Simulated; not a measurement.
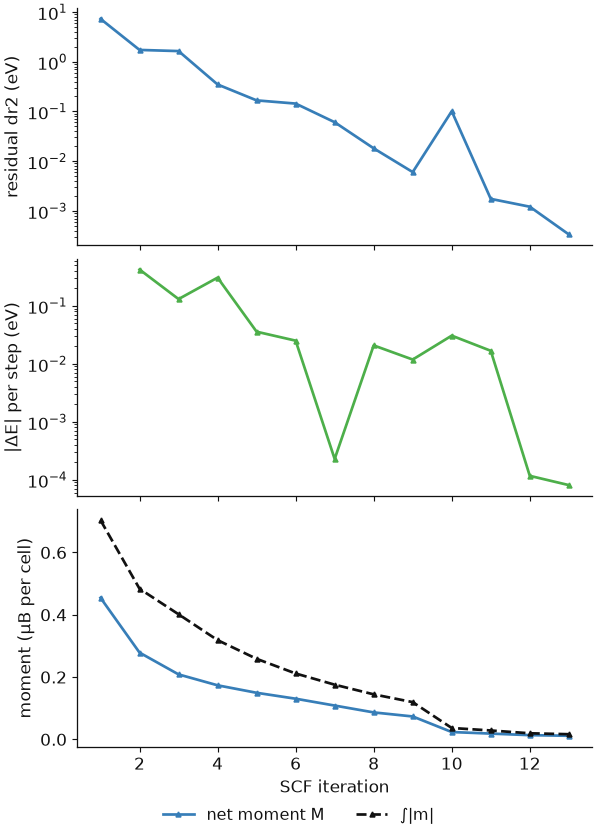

Figure. SCF iterations of a calculation: density residual dr2, step-to-step change of the Harris–Foulkes energy, magnetic moments. NaCu3Se4 (Cmmm, 8 atoms in the cell); the program, DFT PBEsol, scalar-relativistic, plane waves, PAW; cutoff 420 eV, 4×4×4 k-mesh, Gaussian smearing of 0.1 eV, collinear spins. dr2 is the charge part; the magnetisation has a residual of its own.

It was still iterating, at step 13, when the time limit ended it. The residual is still falling at the last step (down to 3 × 10⁻⁴). The program keeps the magnetisation out of the quasi-Newton mixer until iteration 8 and then restarts the mixer with it. The residual starts near 7 and ends near 3 × 10⁻⁴ eV. The net moment goes from 0.45 to 0.01 μB per cell, though in an unconverged run this needn't be final.

The PBEsol single point behind this (8 atoms in its input) was stopped at its time limit after 75 s of wall time on one thread of Arm Neoverse N1, with a peak memory of 0.74 GiB. The host was shared, so the time is rough. The program was a development build.
